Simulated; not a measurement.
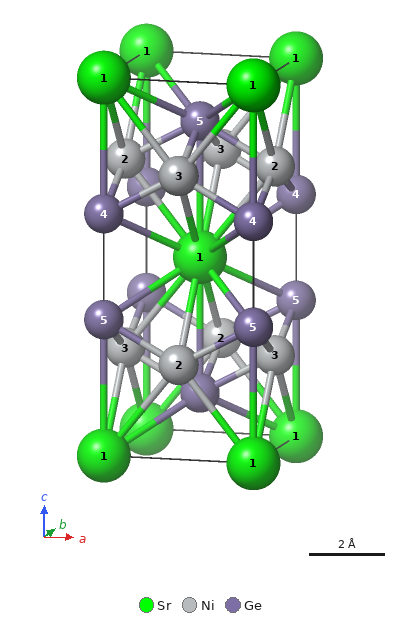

Figure 1. The structure as given in the input (ball-and-stick view of the cell 2 times as large as that of the calculation, set on its symmetry axes, seen slightly off an axis; atoms are numbered from 1 in the order of the input).

Single-point calculation, with input and output: SrNi$_{2}$Ge$_{2}$

System: SrNi$_{2}$Ge$_{2}$ (I4/mmm, 5 atoms in the cell).
Method: DFT, PBE, plane waves, PAW, no spin polarisation.

The structure derives from a Materials Project entry. Figures and captions count atoms from 1; the log counts them from 0 in places.

**What the program printed**
```
scf.n_extra_bands = 12 over 37 filled bands (N_el = 74.0): the run solves 49 bands
Engine: dft, aarch64-unknown-linux-gnu
Pseudopotentials: kind: paw
Pseudopotential: Sr, paw, valence charge 10, recommended cutoff 420 eV (normal), Sr.paw
Pseudopotential: Ni, paw, valence charge 18, recommended cutoff 420 eV (normal), Ni.paw
Pseudopotential: Ge, paw, valence charge 14, recommended cutoff 420 eV (normal), Ge.paw
Functional definition: PBE
  parameter kappa = 0.804
  parameter beta = 0.06672455060314922
  exchange = pbe_x(kappa = kappa, mu = beta*pi^2/3)
  correlation = pbe_c(beta = beta)
Crystal: 5 atoms, lattice volume = 91.051 Å³
Basis set: ecut = 420 eV, 1749 PW (Γ), exchange–correlation on 80×80×80 points (8 copies of the dense FFT grid, shifted against one another)
Bands: 49, of which v1, the nominal top of the filled ones, is band 37 counted from 1 (36 counted from 0)
Symmetry: 16 space group operations
Space group: I4/mmm (ITA 139), of the structure as read, at distance tolerance 4.5e-5 Å
k-points: 30 of 216
Non-local potential: Sr, projectors of the file, l = 0: 3, l = 1: 2, l = 2: 2
Non-local potential: Ni, projectors of the file, l = 0: 3, l = 1: 2, l = 2: 3, l = 3: 1
Non-local potential: Ge, projectors of the file, l = 0: 2, l = 1: 2, l = 2: 3, l = 3: 1
PAW form: soft (Blöchl's): semilocal exchange-correlation on the pseudo side does not see the compensation charge
PAW one-centre angular grid: Sr, 110 points (default); XC on 64 Gauss nodes
PAW one-centre angular grid: Ni, 590 points (default); XC on 64 Gauss nodes
PAW one-centre angular grid: Ge, 590 points (default); XC on 64 Gauss nodes
Initial density: superposition of atomic densities (neutral atoms: chi_scale 0, normalization atom), corrected by the library's trained network
Initial wavefunctions: pseudopotential atomic-orbital guess
Functional: x = pbe(κ = 0.804, μ = 0.2195149727645171), c = pbe(β = 0.06672455060314922)
SCF iter   1: F=—  HF=-23816.300270 eV  |F-HF|=—  |Δ(HF+E_count)|=         —  Δρ=2.04e-3  dr2=6.52e-3  ethr=1.77e-3  ⟨swp⟩=8.3  Hψ=6468  notcnv=0  defer=23
preconditioner: auto → Kerker (q_TF=auto, 2.636 Å⁻¹)  [metal: Δε(μ)=0.021 eV  Ē_g=16.954 eV  σ=0.150 eV  W_gap=0.03  n_scr=32 (ndim 8)  ℏωp=29.1 eV  f_vac=0.000  D(μ)=3.18/eV (n_scr^D=32)]
SCF iter   2: F=—  HF=-23816.306920 eV  |F-HF|=—  |Δ(HF+E_count)|=   6.65e-3  Δρ=2.05e-3  dr2=3.07e-3  ethr=8.81e-6  ⟨swp⟩=2.4  Hψ=2858  notcnv=0  defer=24
SCF iter   3: F=—  HF=-23816.306809 eV  |F-HF|=—  |Δ(HF+E_count)|=   1.11e-4  Δρ=1.14e-3  dr2=1.08e-3  ethr=4.15e-6  ⟨swp⟩=1.0  Hψ=1409  notcnv=0  defer=24
SCF iter   4: F=—  HF=-23816.306786 eV  |F-HF|=—  |Δ(HF+E_count)|=   2.25e-5  Δρ=4.07e-4  dr2=1.57e-4  ethr=1.47e-6  ⟨swp⟩=1.0  Hψ=1409  notcnv=0  defer=24
SCF iter   5: F=—  HF=-23816.306777 eV  |F-HF|=—  |Δ(HF+E_count)|=   9.80e-6  Δρ=6.73e-5  dr2=8.02e-6  ethr=2.13e-7  ⟨swp⟩=1.1  Hψ=1414  notcnv=0  defer=24
SCF iter   6: F=—  HF=-23816.306778 eV  |F-HF|=—  |Δ(HF+E_count)|=   1.27e-6  Δρ=3.56e-5  dr2=2.02e-6  ethr=1.08e-8  ⟨swp⟩=2.0  Hψ=2146  notcnv=0  defer=24
SCF iter   7: F=—  HF=-23816.306777 eV  |F-HF|=—  |Δ(HF+E_count)|=   9.23e-7  Δρ=1.97e-5  dr2=5.11e-7  ethr=2.74e-9  ⟨swp⟩=2.0  Hψ=2021  notcnv=0  defer=24
SCF iter   8: F=—  HF=-23816.306777 eV  |F-HF|=—  |Δ(HF+E_count)|=   6.08e-9  Δρ=1.15e-5  dr2=2.02e-7  ethr=6.91e-10  ⟨swp⟩=1.8  Hψ=1719  notcnv=0  defer=24
SCF iter   9: F=-23816.306777 eV  HF=-23816.306777 eV  |F-HF|=4.26e-8  |Δ(HF+E_count)|=   2.93e-8  Δρ=5.52e-6  dr2=4.45e-8  ethr=1.35e-10  ⟨swp⟩=14.0  Hψ=10221  notcnv=0
SCF 1 converged in 9 iterations: F = -23816.306777 eV  dr2 = 4.45e-8
  greatest PAW one-centre occupation: 1.001 electrons in one spin orbital (limit 2), on the Ni atom at site 2 (counted from 0), in its partial waves of l = 1
NSCF: frozen V_eff on 130 k-points
NSCF: frozen V_eff on 75 k-points
SCF converged after 9 iterations
Free energy (F): -23816.306777 eV
Harris-Foulkes:  -23816.306777 eV  (|F-HF|=4.26e-8)
Internal energy: -23816.070433 eV  (E = F + TS)
E sigma→0 (E₀):  -23816.188605 eV
Entropy (-TS):   -0.236344 eV (-47.269 meV/atom)
Fermi energy:    11.871747 eV
--- Per-component energies (eV) ---
  E_band       = -1039.813939
  E_kinetic    = 1037.829029
  E_local      = -15048.337836  (includes V_loc(G=0)·N_el)
  E_nonlocal   = 2316.166012
  E_hartree    = 6447.612473
  E_xc         = -494.916036
  E_vxc        = -511.156288  (∫ρ·V_xc dr)
  E_paw        = -10000.515480  (= ΣΔE_a)
  E_vpaw       = -1729.565736  (= ΣTr[D̂ρ^β])
  E_aug_tail   = 0.001871  (compensation charges beyond the density's cutoff)
  E_ewald      = -8073.910466
  E_smearing   = -0.236344  (= −TS)
  E_closure    = -0.000000  (closes the sum)
  Σ components = -23816.306777   (vs F -23816.306777, Δ=0.00e0)
--- Forces (eV/Å), atoms counted from 1 ---
  atom   1  Sr     0.00000000     0.00000000    -0.00000000
  atom   2  Ni     0.00000000    -0.00000000     0.00000000
  atom   3  Ni     0.00000000     0.00000000     0.00000000
  atom   4  Ge     0.00000000     0.00000000    -0.00075655
  atom   5  Ge     0.00000000    -0.00000000     0.00075655
  max |Σ_I F_I| component: 3.04e-17 eV/Å
--- Stress (GPa, compression-positive) ---
        0.002689       0.000000      -0.000000
        0.000000       0.002689       0.000000
       -0.000000      -0.000000      -0.007517
  P = ⅓ Tr σ = -0.0007 GPa (-0.007 kbar)
--- Band table (eV; the first three rows and the last of 30) ---
  k-point 0: bands = ["-91.2085", "-91.2066", "-51.6479", "-51.6479", "-51.6336", "-51.6336", "-51.5740", "-51.5714", "-22.9303", "-12.2947", "-12.2715", "-12.2715", "-12.2575", "-12.2575", "-12.2402", "-12.2301", "-12.2285", "-12.2114", "-12.2004", "-5.0063", "-4.9890", "-4.9890", "1.1830", "4.4239", "7.2960", "9.0344", "9.0344", "9.3344", "9.4932", "9.7563", "9.7563", "10.3623", "10.5432", "10.7586", "10.9298", "10.9298", "11.0051", "12.9121", "14.1090", "14.1090", "15.0914", "15.7049", "16.0391", "16.7923", "18.0205", "18.6219", "18.6219", "19.7230", "20.9981"]
  k-point 1: bands = ["-91.2082", "-91.2069", "-51.6483", "-51.6440", "-51.6376", "-51.6333", "-51.5737", "-51.5717", "-22.9265", "-12.2949", "-12.2743", "-12.2722", "-12.2586", "-12.2562", "-12.2391", "-12.2282", "-12.2276", "-12.2108", "-12.2017", "-5.0439", "-5.0248", "-4.9946", "1.6106", "4.3170", "7.5593", "8.6108", "8.8620", "9.1297", "9.4391", "9.4884", "10.1481", "10.3039", "10.3953", "10.4287", "10.6981", "10.7388", "11.3305", "12.1956", "12.7096", "15.5751", "15.8333", "16.5878", "16.9740", "17.7315", "17.8252", "17.8616", "18.5933", "19.2455", "19.7428"]
  k-point 2: bands = ["-91.2078", "-91.2073", "-51.6490", "-51.6455", "-51.6363", "-51.6327", "-51.5730", "-51.5724", "-22.9191", "-12.2954", "-12.2804", "-12.2734", "-12.2609", "-12.2533", "-12.2371", "-12.2258", "-12.2245", "-12.2090", "-12.2048", "-5.1185", "-5.0960", "-4.9729", "2.5031", "4.1978", "7.1952", "7.5783", "8.9881", "9.3245", "9.5213", "9.6215", "10.0889", "10.2146", "10.2659", "10.3446", "10.4346", "10.7111", "11.3316", "11.4971", "11.8689", "15.0226", "15.7223", "16.6241", "17.3079", "17.6449", "18.1296", "18.4003", "20.8078", "20.9037", "20.9702"]
  k-point 29: bands = ["-91.2085", "-91.2066", "-51.6479", "-51.6479", "-51.6336", "-51.6336", "-51.5740", "-51.5714", "-22.9299", "-12.2988", "-12.2788", "-12.2788", "-12.2500", "-12.2500", "-12.2355", "-12.2328", "-12.2258", "-12.2088", "-12.2029", "-5.0531", "-4.9902", "-4.9902", "2.1618", "2.7829", "7.9222", "9.0254", "9.0254", "9.3463", "9.5153", "9.6007", "9.6007", "10.0444", "10.5438", "11.0051", "11.1096", "11.1096", "13.0294", "13.3464", "13.8817", "14.5173", "15.0736", "15.0736", "16.7364", "17.2665", "17.5256", "17.5256", "17.6108", "18.0933", "18.4788"]
--- Löwdin populations: 5 sites ---
  site symbol       q [e]
     0     Sr      8.3879
     1     Ni     17.5579
     2     Ni     17.5579
     3     Ge     14.8982
     4     Ge     14.8982
  spilling = 0.009457 (of n_electrons = 74.000000)
--- Bader charges: 5 sites ---
  site symbol  charge [e]  shift [e]
     0     Sr      1.3293     0.0000
     1     Ni     -0.2886     0.0032
     2     Ni     -0.2886     0.0032
     3     Ge     -0.3760     0.0032
     4     Ge     -0.3761     0.0032
  estimated error of the sums over rays = 7.1e-4 e
```

**File bader_charges.tsv**
```
# site	symbol	x_ang	y_ang	z_ang	partial_charge_e	electrons	volume_ang3	relative_density_drop	shared_charge_e	partial_wave_shift_e
# quadrature_error_electrons = 7.1e-4
0	Sr	0.0000	0.0000	0.0000	1.32933	36.67067	18.28	-	1.32933	0.00000
1	Ni	2.0966	0.0000	2.5891	-0.28863	28.28863	15.49	-	-0.28863	0.00315
2	Ni	0.0000	2.0966	2.5891	-0.28864	28.28864	15.49	-	-0.28864	0.00315
3	Ge	0.0000	0.0000	6.6294	-0.37601	32.37601	20.89	-	-0.37601	0.00315
4	Ge	0.0000	0.0000	3.7271	-0.37606	32.37606	20.90	-	-0.37606	0.00315
```

This output came from the following input.

**The input**
```yaml
crystal:
  lattice:
    - [-2.096625173, 2.096625173, 5.1782755548]
    - [2.096625173, -2.096625173, 5.1782755548]
    - [2.096625173, 2.096625173, -5.1782755548]
  atoms:
    - { symbol: Sr, position: [0.0, 0.0, 0.0] }
    - { symbol: Ni, position: [0.25, 0.75, 0.5] }
    - { symbol: Ni, position: [0.75, 0.25, 0.5] }
    - { symbol: Ge, position: [0.6401178308, 0.6401178308, 0.0] }
    - { symbol: Ge, position: [0.3598821692, 0.3598821692, 0.0] }
basis:
  ecutwfc: 420
kpoints:
  mp_grid: { grid: [6, 6, 6] }
  band_path:
    path:
      - [[0.0, 0.0, 0.0], [0.0, 0.0, 0.5], [0.25, 0.25, 0.25], [0.0, 0.5, 0.0], [0.0, 0.0, 0.0], [0.5, 0.5, -0.5], [0.29098371, 0.70901629, -0.29098371]]
      - [[-0.29098371, 0.29098371, 0.29098371], [0.0, 0.0, 0.0]]
      - [[0.0, 0.0, 0.5], [-0.08196742, 0.08196742, 0.5]]
      - [[0.5, 0.5, -0.08196742], [0.5, 0.5, -0.5]]
    npoints: 14
hamiltonian:
  xc: pbe
scf:
  occupations: { method: fermi_dirac, width: 0.15 }
  n_extra_bands: 12
output:
  forces: true
  stress: true
  eigenvalues: true
  populations: true
  dos: { projected: true, de: 0.02, nscf_kmesh: { grid: [9, 9, 9] } }
  bader: true
  write_density: true
  write_potential: true
  elf: true
  volumetric_format: npy
```

Launched with:
```bash
dft run input.yaml --threads 1 --pin off --max-ram 2560MiB --backend cpu --events-out ev --progress --plain --runs-dir out
```

**Summary**

```tsv
quantity	value
outcome	converged
space group (tolerance 0.01 Å)	I4/mmm (139)
electrons treated	74
free energy	−23816.3068 eV
Fermi energy	11.872 eV
gap on the k-point mesh	none (metallic)
pressure	0.00 GPa
largest force (length of the vector)	0.001 eV/Å
hardware	1 thread of Arm Neoverse V1, 24 GiB of memory available, shared host
wall time	87 s
peak memory	0.57 GiB
```

**Remarks**

These settings are looser than, or depart from, a standard set-up, so the numbers are not reference values for this system. Results for this metal are sensitive to the k-point mesh. The run has no spin polarisation, so a magnetic state may lie lower.
